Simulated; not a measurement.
# The substitutional impurity Rh_Be in Be3N2 (P6_3/mmc) at charge +2, part 2 of 2

Aim: the structure, spin and electronic states of Rh_Be in Be3N2 (P6_3/mmc) with charge +2. The model is a cell of 120 host atoms with 1 Be taken out and 1 Rh put in.

Plane-wave PAW DFT, PBEsol; relaxation and single points of a defect supercell at fixed charge in a uniform background.

So far: Set-up; Relaxation, PBEsol.

## 3. Levels and charges at this geometry

Level of this step: plane-wave PAW DFT, PBEsol; single point of a charged defect supercell on the structure relaxed with PBEsol.

Defect states can disperse in a cell of this size, so the energy is taken again at a 2×2×2 shifted mesh, on the relaxed structure. This run also reports how far each state near the gap is spread, and the spin density at the nuclei.

The sampling is now a 2×2×2 shifted mesh.

qp2_M1.point/input.yaml

```yaml
crystal:
  checkpoint: "../qp2_M1.relax.run"
  host: checkpoint
total_charge: 2
basis:
  ecutwfc: 420
  xc_grid: 2
hamiltonian:
  xc: pbesol
kpoints:
  mp_grid: { grid: [2, 2, 2], shift: [0.5, 0.5, 0.5] }
magnetization:
  spin_polarized: true
  initial_magnetization: 1
  spin_locking: { lock_magnetization: hard }
scf:
  occupations: { method: fermi_dirac, width: 0.01 }
  max_iter: 80
output:
  forces: true
  eigenvalues: true
  charged_corrections:
    epsilon: [4.54, 4.54, 5.47]
    static_epsilon: [11.71, 11.71, 32.82]
    defect_position: [0.5, 0.5, 0.75]
  eigenstates: { localisation: true }
  populations: true
  efg: {}
checkpoint:
  read: "../qp2_M1.relax.run"
  write: "../qp2_M1.point.run"
  compress: false
  write_wavefunctions: false
  write_every: 100000
```

The run is started by

```bash
$ dft run input.yaml --threads 8 --pin off --max-ram 22609MiB --backend cpu --events-out ev --progress --plain --runs-dir out
```

Numbers of over 12 decimals in the logs are rounded to 6 here.

Output:

```text
[...]
crystal.checkpoint: the structure is that of <dir>, a `relax` run, at its step 19: its result, under pbesol at a charge of 2 e; 120 atoms read, 1 with a starting moment; crystal.structure_sha256 for this input is
Rh: output.efg is read without spin–orbit coupling, which moves field gradients at and beside such atoms by some per cent and up to a factor of two; PAW files take it under magnetization.noncollinear and magnetization.spin_orbit
[...]
Crystal: 120 atoms, lattice volume = 812.349 Å³
Basis set: ecut = 420 eV, 15933 PW (Γ), exchange–correlation on 144×144×144 points (8 copies of the dense FFT grid, shifted against one another)
Bands: 319, of which v1, the nominal top of the filled ones, is band 199 counted from 1 (198 counted from 0)
Symmetry: 1 space group operations
[...]
k-points: 4 of 8 (time reversal used)
[...]
Stability of the state it starts from, as read at its close in the collinear treatment: not read negative (Ritz values of 1 − χ₀K, real part plus size of imaginary part, from 0.75 to 0.90, by its mixing steps under no symmetry); [...]
Starting moments: Σ|m| = 1 μB on 1 of 120 sites; this step starts from the density that it was given
[...]
iter 1 solved again at ethr=5.76e-7 eV; its pass at ethr=3.10e-3 eV (dr2=2.29e-3 eV) is discarded
[...]
SCF iter   7: F=-31066.796764 eV  HF=-31066.796764 eV  |F-HF|=1.00e-9  |Δ(HF+E_count)|=   2.84e-8  Δρ=6.64e-7 (↑6.52e-7 ↓6.64e-7)  dr2=7.50e-9  dr2_m=2.85e-10  M=1.000 μB ∫|m|=1.096 μB  ethr=2.52e-11  ⟨swp⟩=13.2  Hψ=13084  notcnv=0
SCF 1 converged in 7 iterations: F = -31066.796764 eV  dr2 = 7.50e-9
[...]
SCF converged after 7 iterations
[...]
Magnetization: 1.0000 μB (199.0000 up, 198.0000 down)
Absolute magnetization: 1.0714 μB (∫|ρ↑−ρ↓|, with the PAW one-centre terms)
[...]
Per-site moments (μB) at R_I (Å): [(3.8107700333697724e-5, 0.682564), (-9.506258515495874e-6, 0.679144), (2.1209327373005857e-5, 0.682830), [... 117 left out ...]
Free energy (F): -31066.796764 eV
[...]
Internal energy: -31066.796764 eV  (E = F + TS)
E sigma→0 (E₀):  -31066.796764 eV
Fermi energy:    9.513236 (↑ 9.525437, ↓ 8.966929) eV
[...]
--- Forces (eV/Å), atoms counted from 1 ---
  atom   1  Be     0.00230294    -0.00282647     0.00563542
  atom   2  Be    -0.00061086    -0.00795757    -0.00276264
  [... 3 atoms left out ...]
  atom   6  Be     0.00011081     0.00654721     0.00557769
  [... 2 atoms left out ...]
  atom   9  Be     0.00011806     0.00409995     0.00287509
  [... 20 atoms left out ...]
  atom  30  N     -0.00877759     0.03583852    -0.00940243
  [... 63 atoms left out ...]
  atom  94  Be     0.00026455     0.00550769    -0.01199631
  [... 2 atoms left out ...]
  atom  97  Be     0.00218257     0.00641134     0.01503134
  [... 8 atoms left out ...]
  atom 106  Rh     0.00118892    -0.13222260     0.00193036
  [... 2 atoms left out ...]
  atom 109  N     -0.00335350    -0.00039972    -0.01358244
  [... 2 atoms left out ...]
  atom 112  N     -0.00265630     0.00370538     0.00241321
  [... 5 atoms left out ...]
  atom 118  N      0.05277202     0.00849451    -0.00601382
  atom 119  N     -0.06711209     0.01427338    -0.00894259
  [... 1 atom left out ...]
  max |Σ_I F_I| component: 4.46e-5 eV/Å
--- PAW observables at the nuclei: V_zz in 10²¹ V/m², potentials from the cell's mean, atoms counted from 1 ---
  [... 10 lines on atoms farther from the defect left out ...]
  atom   6  Be V_zz =    +0.221648   η = 0.1170   by run symmetry: allowed
            electrostatic potential = -244.027776 V   contact ρ = 235.692020 e/Å³   contact ρ_s (e/Å³): all electrons -0.003985, valence -0.004197
  [... 4 lines on atoms farther from the defect left out ...]
  atom   9  Be V_zz =    +0.232381   η = 0.0269   by run symmetry: allowed
[...]
atom  30  N  V_zz =    +7.184422   η = 0.1346   by run symmetry: allowed
[...]
atom  94  Be V_zz =    +0.299502   η = 0.0501   by run symmetry: allowed
[...]
atom  97  Be V_zz =    +0.297706   η = 0.0483   by run symmetry: allowed
[...]
atom 106  Rh V_zz =   +17.128972   η = 0.7226   by run symmetry: allowed
[...]
atom 109  N  V_zz =    +4.015461   η = 0.0108   by run symmetry: allowed
[...]
atom 112  N  V_zz =    +4.020055   η = 0.0115   by run symmetry: allowed
[...]
atom 118  N  V_zz =    +4.442731   η = 0.0188   by run symmetry: allowed
[...]
atom 119  N  V_zz =    +3.704812   η = 0.1369   by run symmetry: allowed
[...]
F Makov-Payne    = n/a  (the rows are of the electrons' constant alone; dft place-levels tells what screens the charge)
[...]
--- Band table (eV; the first three rows and the last of 8) ---
[...]
[... further k-points left out ...]
--- Löwdin populations: 120 sites ---
  site symbol       q [e]    m [muB]
     0     Be      0.5174     0.0000
     1     Be      0.5183    -0.0000
  [... 3 atoms left out ...]
     5     Be      0.5111    -0.0004
  [... 2 atoms left out ...]
     8     Be      0.5108    -0.0004
  [... 20 atoms left out ...]
    29      N      6.4217     0.0652
  [... 63 atoms left out ...]
    93     Be      0.5110     0.0004
  [... 2 atoms left out ...]
    96     Be      0.5110     0.0004
  [... 8 atoms left out ...]
   105     Rh     16.2294     0.4373
  [... 2 atoms left out ...]
   108      N      6.5620     0.0033
  [... 2 atoms left out ...]
   111      N      6.5616     0.0034
  [... 5 atoms left out ...]
   117      N      6.5074     0.1804
   118      N      6.5189     0.1962
  [... 1 atom left out ...]
  spilling = 0.046124 (of n_electrons = 397.000000)
```

The job ended after 2.6 min (8 threads of Arm Neoverse V2, shared host; peak memory 8.8 GiB).

Under PBEsol at a 2×2×2 shifted mesh the largest force component on this structure is 0.13 eV/Å, so it isn't at rest in these settings.

From eigenstates.tsv, first k-point; energies on the run's zero. The participation number counts the atoms that a state is spread over, of 120; bands count from 0.

```csv
spin,band,energy (eV),occupation,participation,largest share on,share
down,192,7.668,1.00,46.4,N55,0.05
down,193,7.697,1.00,48.4,N115,0.05
down,194,7.727,1.00,60.9,N86,0.03
down,195,7.887,1.00,7.3,Rh106,0.35
down,196,7.963,1.00,44.1,Rh106,0.06
down,197,8.149,1.00,7.9,Rh106,0.33
down,198,9.790,0.00,4.5,Rh106,0.42
down,199,9.946,0.00,4.5,Rh106,0.42
down,200,10.397,0.00,4.9,Rh106,0.41
down,201,12.604,0.00,108.9,N109,0.02
down,202,12.690,0.00,84.7,Be108,0.02
up,193,7.681,1.00,45.9,N115,0.05
up,194,7.715,1.00,54.7,Rh106,0.05
up,195,7.808,1.00,13.7,Rh106,0.24
up,196,7.926,1.00,29.2,Rh106,0.14
up,197,8.060,1.00,17.6,Rh106,0.21
up,198,9.248,1.00,5.2,Rh106,0.38
up,199,9.828,0.00,4.6,Rh106,0.41
up,200,10.251,0.00,4.9,Rh106,0.41
up,201,12.597,0.00,108.1,N109,0.02
up,202,12.687,0.00,84.7,Be108,0.02
up,203,12.774,0.00,92.8,Be13,0.02
```

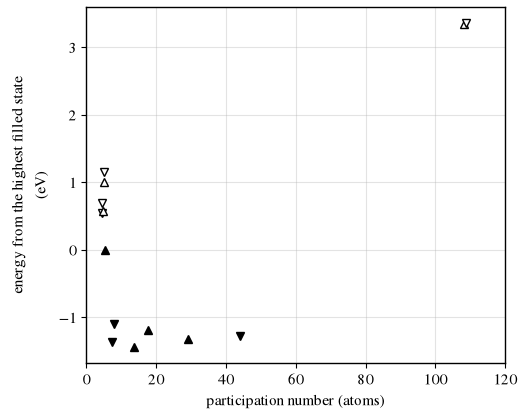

States next to the filling edge at the first k-point: energy against spread. Filled marks are occupied, open marks empty; triangles up and down are the spins.

Under PBEsol at the first k-point of a 2×2×2 shifted mesh, the highest filled state is spin up, spread over 5 of 120 atoms, and the lowest empty one, 0.54 eV above it, is spin down, spread over 5 of 120 atoms.

Valence electrons by atom (Löwdin), nearest atoms first, with the excess over far atoms of the same element, which can also hold differences between inequivalent host sites (the log counts sites from 0):

```csv
atom,distance from the centre (Å),electrons,excess
Rh106,0.10,16.229,-
N30,1.81,6.422,-0.403
N118,1.94,6.507,-0.317
N119,1.98,6.519,-0.306
N109,2.24,6.562,-0.263
N112,2.24,6.562,-0.263
Be6,2.44,0.511,-0.006
Be9,2.45,0.511,-0.006
```

The largest moments in the atoms' spheres: Rh106 0.34, N119 0.10, N118 0.09, N30 0.04, N90 0.02, N60 0.01 μB.

Isotropic hyperfine couplings from the contact spin densities (Fermi contact term with core polarisation, no dipolar part), the largest:

```csv
atom,isotope,distance from the centre (Å),contact spin density (e/Å³),A (MHz)
Rh106,103Rh,0.10,-0.677,14.2
Be17,9Be,2.92,0.0620,-5.8
Be18,9Be,2.90,0.0544,-5.1
Be48,9Be,2.99,0.0413,-3.8
N118,14N,1.94,0.0750,3.6
N119,14N,1.98,0.0689,3.3
N90,14N,4.41,0.0634,3.0
N60,14N,4.40,0.0577,2.8
Be78,9Be,5.66,0.0186,-1.7
Be47,9Be,5.66,0.0182,-1.7
```

From the caveats of place-levels on the PBEsol run of this state at a 2×2×2 shifted mesh, each cut to its opening words:

- charge +2 (1 μB): it parts from the run that its charge is read beside by 2 carriers, of which the mean alone is read, by its potential at epsilon [4.54, 4.54, 5.47], taken for [...]
- charge +2 (1 μB): the far atoms show a dipole or second moment of the defect's charge, for which the correction takes or leaves out 0.06 eV: further moments aren't read, and the [...]
- charge +2 (1 μB): its displacements don't fall off away from the defect: farther atoms stand 0.016 Å off the host's places

## 4. What came out

* charge: +2
* total moment: 1.00 μB, locked in the input
* energy gained in the first finished relaxation of this state as set up: 6.82 eV, from the randomly displaced start
* largest displacement from the ideal sites: 0.34 Å
* neighbours of Rh106: N 1.91, N 1.91, N 1.92, N 2.24, N 2.24, Be 2.43, Be 2.44, Be 2.45, Be 2.45 Å
* correction by place-levels, image charge and alignment (PBEsol): 1.33 eV
* move of Rh106 off its site: 0.10 Å
* highest filled state at the first k-point: spin up, spread over 5 of 120 atoms
* lowest empty state at the first k-point: 0.54 eV above it, spin down, spread over 5 of 120 atoms
* largest moment in an atom's sphere: 0.34 μB on Rh106
* largest contact hyperfine coupling: 14.2 MHz (103Rh, Rh106)

**Reading.** At charge +2 the cell relaxes by 6.82 eV from its start (a figure that depends in part on that start) in its first finished relaxation; after the last one (PBEsol) atoms stand up to 0.34 Å from the ideal sites; at the first k-point the highest filled state is spread over 5 of 120 atoms and the lowest empty one lies 0.54 eV above it. place-levels (PBEsol) holds charge +2 at 1 μB (lowest), 3 μB (1.26 eV over the lowest) and 5 μB (2.70 eV over the lowest), and puts (+2/+1) at 0.95 eV above the valence top, with a gap of 3.25 eV. The energy fell by 6.821 eV from the randomly displaced start; against the sites as typed, N119 ends farthest off, by 0.34 Å, once the mean shift is taken out. Against a neutral run at the same places, place-levels reads the difference in charge as narrow (1.32 Å where it is widest against the cell, wide from 1.47 Å); the carrier so read can be that of either run. Keep in mind: PBEsol makes the gap too small and tends to spread out bound carriers; spin–orbit coupling, which can matter with heavy atoms, is left out; force components of up to 0.13 eV/Å remain in a run at the final settings.

[Logs are printed without paths, hosts, clocks, repeated set-up lines and the standing remarks that a program may print on its own settings, such as how far it seeks lower states.]

[Hosts, paths, dates, database ids (printed as entryN), source tags and the programs' standing remarks are cut or masked in the printed files.]

[A defect's name tells the site on which it was built; relaxed atoms can leave that site.]

[For some hosts the program warned that the k-mesh of the response run may be too coarse for force constants and the static dielectric constant; such warnings are not shown here.]
